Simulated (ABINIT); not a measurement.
## CsCaH3 (Pm-3m): G0W0 with ABINIT, start to end

Wanted: ground state, empty states, screening and self-energy for CsCaH3 (Pm-3m).

Program: ABINIT 10.8.3. Level of theory: LDA and many-body steps on it, plane waves. Results are calculated unless marked as measured.

## (1) Set-up

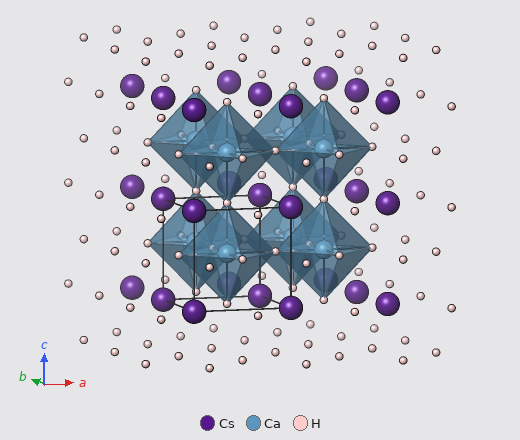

The cell as given, slightly off an axis (caesium purple, calcium blue, hydrogen pink). 2×2×2 cells are drawn. Some periodic images of atoms are drawn too.

As a file:

```cif
data_structure
_symmetry_space_group_name_H-M 'P 1'
_symmetry_Int_Tables_number 1
_cell_length_a 4.6212
_cell_length_b 4.6212
_cell_length_c 4.6212
_cell_angle_alpha 90.000
_cell_angle_beta 90.000
_cell_angle_gamma 90.000
_cell_volume 98.69
loop_
_atom_site_label
_atom_site_type_symbol
_atom_site_fract_x
_atom_site_fract_y
_atom_site_fract_z
_atom_site_occupancy
Cs1 Cs 0.00000 0.00000 0.00000 1
Ca2 Ca 0.50000 0.50000 0.50000 1
H3 H 0.50000 0.00000 0.50000 1
H4 H 0.00000 0.50000 0.50000 1
H5 H 0.50000 0.50000 0.00000 1
```

The cell and positions are those that the Materials Project relaxed with its own functionals (PBE, PBE+U or r2SCAN), kept fixed. Spin-orbit coupling is left out unless a step names it.

## (2) Ground state

This step: ABINIT 10.8.3; DFT, LDA, plane waves, norm-conserving pseudopotentials.

The ground-state density comes first.

run.abi

```
acell 3*1.0 Angstrom
rprim 
  4.621186000000 0.000000000000 0.000000000000
  0.000000000000 4.621186000000 0.000000000000
  0.000000000000 0.000000000000 4.621186000000
ntypat 3
znucl 55 20 1
natom 5
typat 1 2 3 3 3
xred 
  0.000000000000 0.000000000000 0.000000000000
  0.500000000000 0.500000000000 0.500000000000
  0.500000000000 0.000000000000 0.500000000000
  0.000000000000 0.500000000000 0.500000000000
  0.500000000000 0.500000000000 0.000000000000
pp_dirpath "pseudos"
pseudos "Cs.upf, Ca.upf, H.upf"
ecut 31
ngkpt 4 4 4
nshiftk 1
shiftk 0 0 0
kptopt 1
chksymbreak 0
nband 17
occopt 1
tolvrs 1e-10
nstep 60
prtwf 0
optforces 0
optstress 0
indata_prefix "in"
outdata_prefix "out"
tmpdata_prefix "tmp"
```

The run is started by

```bash
$ OMP_NUM_THREADS=1 mpirun -n 4 abinit run.abi > log
```

Numbers of over 12 decimals in the logs are rounded to 6 here.

What it wrote:

```text
.Version 10.8.3 of ABINIT. v10.8.2 released Aug 2026.

 Symmetries : space group Pm -3 m (#221); Bravais cP (primitive cubic)
================================================================================
 Values of the parameters that define the memory need of the present run
     intxc =       0    ionmov =       0      iscf =       7    lmnmax =       8
     lnmax =       8     mgfft =      45  mpssoang =       4    mqgrid =    3001
     natom =       5  nloc_mem =       1    nspden =       1   nspinor =       1
    nsppol =       1      nsym =      48    n1xccc =    2501    ntypat =       3
    occopt =       1   xclevel =       1
-    mband =          17        mffmem =           1         mkmem =           3
       mpw =        5512          nfft =       91125          nkpt =          10
================================================================================
  Rough estimation (10% accuracy) of disk space for files :
================================================================================

--------------------------------------------------------------------------------
------------- Echo of variables that govern the present computation ------------
--------------------------------------------------------------------------------
 -outvars: echo values of preprocessed input variables --------
            acell      1.8897261259E+00  1.8897261259E+00  1.8897261259E+00 Bohr

      chksymbreak           0
             ecut      3.10000000E+01 Hartree
-          fftalg         312

              ixc       -1012
              kpt      0.00000000E+00  0.00000000E+00  0.00000000E+00
                       2.50000000E-01  0.00000000E+00  0.00000000E+00
                       5.00000000E-01  0.00000000E+00  0.00000000E+00
                       2.50000000E-01  2.50000000E-01  0.00000000E+00
                       5.00000000E-01  2.50000000E-01  0.00000000E+00
                       5.00000000E-01  5.00000000E-01  0.00000000E+00
                       2.50000000E-01  2.50000000E-01  2.50000000E-01
                       5.00000000E-01  2.50000000E-01  2.50000000E-01
                       5.00000000E-01  5.00000000E-01  2.50000000E-01
                       5.00000000E-01  5.00000000E-01  5.00000000E-01
         kptrlatt        4    0    0      0    4    0      0    0    4
          kptrlen      3.49311037E+01
P           mkmem           3
            natom           5
            nband          17
            ngfft          45      45      45
             nkpt          10
            nstep          60
             nsym          48
           ntypat           3
              occ      2.000000  2.000000  2.000000  2.000000  2.000000  2.000000
                       2.000000  2.000000  2.000000  2.000000  2.000000  0.000000
                       0.000000  0.000000  0.000000  0.000000  0.000000
        optforces           0
        optstress           0
            prtwf           0
            rprim      4.6211860000E+00  0.0000000000E+00  0.0000000000E+00
                       0.0000000000E+00  4.6211860000E+00  0.0000000000E+00
[...]
spgroup         221

           tolvrs      1.00000000E-10

             xred      0.0000000000E+00  0.0000000000E+00  0.0000000000E+00
[...]
znucl       55.00000   20.00000    1.00000

================================================================================

 chkinp: Checking input parameters for consistency.

================================================================================
== DATASET  1 ==================================================================
-   mpi_nproc: 4, omp_nthreads: 1 (-1 if OMP is not activated)

--- !DatasetInfo
iteration_state: {dtset: 1, }
dimensions: {natom: 5, nkpt: 10, mband: 17, nsppol: 1, nspinor: 1, nspden: 1, mpw: 5512, }
cutoff_energies: {ecut:  31.0, pawecutdg:  -1.0, }
electrons: {nelect:   2.20000000E+01, charge:   0.00000000E+00, occopt:   1.00000000E+00, tsmear:   1.00000000E-02, }

 Real(R)+Recip(G) space primitive vectors, cartesian coordinates (Bohr,Bohr^-1):
 R(1)=  8.7327759  0.0000000  0.0000000  G(1)=  0.1145111  0.0000000  0.0000000
 R(2)=  0.0000000  8.7327759  0.0000000  G(2)=  0.0000000  0.1145111  0.0000000
 R(3)=  0.0000000  0.0000000  8.7327759  G(3)=  0.0000000  0.0000000  0.1145111
 Unit cell volume ucvol=  6.6597350E+02 bohr^3
 Angles (23,13,12)=  9.00000000E+01  9.00000000E+01  9.00000000E+01 degrees

 getcut: wavevector=  0.0000  0.0000  0.0000  ngfft=  45  45  45
         ecut(hartree)=     31.000   => boxcut(ratio)=   2.01027

--- Pseudopotential description ------------------------------------------------
- Cs Generated using ONCVPSP code by D. R. Hamann
- 55.00000   9.00000  201201                  znucl, zion, pspdat
12 -1012 3 -1 2328                            pspcod,pspxc,lmax,lloc,mmax
     nproj     2     2     2     2
  pspatm : epsatm=   21.68725381
         --- l  ekb(1:nproj) -->
[...]
pspatm: atomic psp has been read  and splines computed

- Ca Generated using ONCVPSP code by D. R. Hamann
- 20.00000  10.00000  180309                  znucl, zion, pspdat
12 -1012 2 -1 1724                            pspcod,pspxc,lmax,lloc,mmax
     nproj     2     2     2     0
  pspatm : epsatm=   12.51424511
         --- l  ekb(1:nproj) -->
[...]
pspatm: atomic psp has been read  and splines computed

- H Generated using ONCVPSP code by D. R. Hamann
-  1.00000   1.00000  180309                  znucl, zion, pspdat
12 -1012 1 -1 1180                            pspcod,pspxc,lmax,lloc,mmax
     nproj     2     1     0     0
  pspatm : epsatm=    0.35439867
         --- l  ekb(1:nproj) -->
[...]
1   -0.275071
 pspatm: atomic psp has been read  and splines computed

   7.75823288E+02                                ecore*ucvol(ha*bohr**3)
--------------------------------------------------------------------------------

_setup2: Arith. and geom. avg. npw (full set) are    5489.672    5489.638

================================================================================

--- !BeginCycle
iteration_state: {dtset: 1, }
solver: {iscf: 7, nstep: 60, nline: 4, wfoptalg: 0, }
tolerances: {tolvrs: 1.00E-10, }

     iter   Etot(hartree)      deltaE(h)  residm     vres2
 ETOT  1  -63.845048698326    -6.385E+01 4.024E-02 2.695E+02
 ETOT  2  -63.913266481335    -6.822E-02 2.058E-02 2.141E+01
 ETOT  3  -63.914972730578    -1.706E-03 4.691E-03 4.317E+00
 ETOT  4  -63.915210542540    -2.378E-04 8.955E-04 1.204E-01
 ETOT  5  -63.915222260304    -1.172E-05 5.826E-04 1.785E-03
 ETOT  6  -63.915222550824    -2.905E-07 4.881E-04 7.850E-05
 ETOT  7  -63.915222566286    -1.546E-08 2.845E-04 1.053E-06
 ETOT  8  -63.915222566843    -5.574E-10 2.483E-04 2.744E-08
 ETOT  9  -63.915222566876    -3.287E-11 1.248E-04 2.655E-09
 ETOT 10  -63.915222566879    -2.629E-12 1.334E-04 4.592E-11

 At SCF step   10       vres2   =  4.59E-11 < tolvrs=  1.00E-10 =>converged.

--- !ResultsGS
iteration_state: {dtset: 1, }
comment   : Summary of ground state results
lattice_vectors:
- [  8.7327759,   0.0000000,   0.0000000, ]
- [  0.0000000,   8.7327759,   0.0000000, ]
- [  0.0000000,   0.0000000,   8.7327759, ]
lattice_lengths: [   8.73278,    8.73278,    8.73278, ]
lattice_angles: [ 90.000,  90.000,  90.000, ] # degrees, (23, 13, 12)
lattice_volume:   6.6597350E+02
convergence: {deltae: -2.629E-12, res2:  4.592E-11, residm:  1.334E-04, diffor:  0.000E+00, }
etotal    :  -6.39152226E+01
entropy   :   0.00000000E+00
fermie    :   5.12095198E-02
cartesian_stress_tensor: null
pressure_GPa: null
xred      :
- [  0.0000E+00,   0.0000E+00,   0.0000E+00, Cs]
- [  5.0000E-01,   5.0000E-01,   5.0000E-01, Ca]
- [  5.0000E-01,   0.0000E+00,   5.0000E-01,  H]
- [  0.0000E+00,   5.0000E-01,   5.0000E-01,  H]
- [  5.0000E-01,   5.0000E-01,   0.0000E+00,  H]
cartesian_forces: null
force_length_stats: {min: null, max: null, mean: null, }

 Integrated electronic density in atomic spheres:
 ------------------------------------------------
 Atom  Sphere_radius  Integrated_density
[...]
================================================================================

 ----iterations are completed or convergence reached----

 Mean square residual over all n,k,spin=   22.168E-07; max=  13.339E-05
 reduced coordinates (array xred) for    5 atoms
       0.000000000000      0.000000000000      0.000000000000
       0.500000000000      0.500000000000      0.500000000000
       0.500000000000      0.000000000000      0.500000000000
       0.000000000000      0.500000000000      0.500000000000
       0.500000000000      0.500000000000      0.000000000000
 rms dE/dt=  0.0000E+00; max dE/dt=  0.0000E+00; dE/dt below (all hartree)
    1       0.000000000000      0.000000000000      0.000000000000
    2       0.000000000000      0.000000000000      0.000000000000
    3       0.000000000000      0.000000000000      0.000000000000
    4       0.000000000000      0.000000000000      0.000000000000
    5       0.000000000000      0.000000000000      0.000000000000

 cartesian coordinates (angstrom) at end:
    1      0.000000     0.000000     0.000000
    2      2.310593     2.310593     2.310593
    3      2.310593     0.000000     2.310593
    4      0.000000     2.310593     2.310593
    5      2.310593     2.310593     0.000000
 length scales=  1.889726125908  1.889726125908  1.889726125908 bohr
              =  1.000000000000  1.000000000000  1.000000000000 angstroms
 prteigrs : about to open file out_EIG
 Fermi (or HOMO) energy (hartree) =   0.05121   Average Vxc (hartree)=  -0.31350
 Eigenvalues (hartree) for nkpt=  10  k points:
 kpt#   1, nband= 17, wtk=  0.01563, kpt=  0.0000  0.0000  0.0000 (reduced coord)
  -1.36920   -0.69136   -0.67997   -0.67997   -0.67997   -0.20090   -0.20090   -0.20090
  -0.05192    0.02667    0.02667    0.24832    0.24832    0.24832    0.28335    0.28335
   0.31159
 prteigrs : prtvol=0 or 1, do not print more k-points.

--- !EnergyTerms
iteration_state     : {dtset: 1, }
comment             : Components of total free energy in Hartree
kinetic             :  1.99322127559858E+01
hartree             :  1.30347472751333E+01
xc                  : -1.51316707034040E+01
Ewald energy        : -4.04864643126686E+01
psp_core            :  1.16494618369918E+00
local_psp           : -4.87161103033906E+01
non_local_psp       :  6.28711653776619E+00
total_energy        : -6.39152225668788E+01
total_energy_eV     : -1.73922180826518E+03
band_energy         : -9.30929150231097E+00

== END DATASET(S) ==============================================================
================================================================================

 -outvars: echo values of variables after computation  --------
           etotal     -6.3915222567E+01
            nband          17
             nkpt          10
          spgroup         221
 [... the other variables as echoed above ...]

 Calculation completed.
```

Wall time 12 s (4 MPI ranks of Arm Neoverse V2, shared host); peak memory 0.33 GiB; 49 s of CPU time.

This step gave:

| Quantity | Value |
| --- | --- |
| total energy | -1739.2218 eV |
| gap | 2.810 eV |
| k of the valence top | 0.5, 0.5, 0 |
| k of the conduction bottom | 0.5, 0.5, 0 |
| least direct gap | 2.810 eV |

The gap is direct, at (0.500, 0.500, 0.000).

(Part 1 of 3 ends here.)

[Paths, hosts, dates, memory and timing lines, banners, echoed tables and standing remarks are left out of the program output.]

[Logs are printed without paths, hosts, clocks, repeated set-up lines and the standing remarks that a program may print on its own settings, such as how far it seeks lower states.]

[Runs of the session that timed out or met a known fault of the program may be left out.]

[Hosts, paths, dates, database ids (printed as entryN), source tags and the programs' standing remarks are cut or masked in the printed files.]

[G0W0 gaps are taken among the corrected bands and points alone; a level outside them can change the order at an edge.]

[Where the unnamed code stands beside ABINIT at settings called matched, ABINIT's density can come from a denser mesh and the files from another edition; pairs whose starting gaps differed by over 0.03 eV were left out, so agreement reads better than it is.]
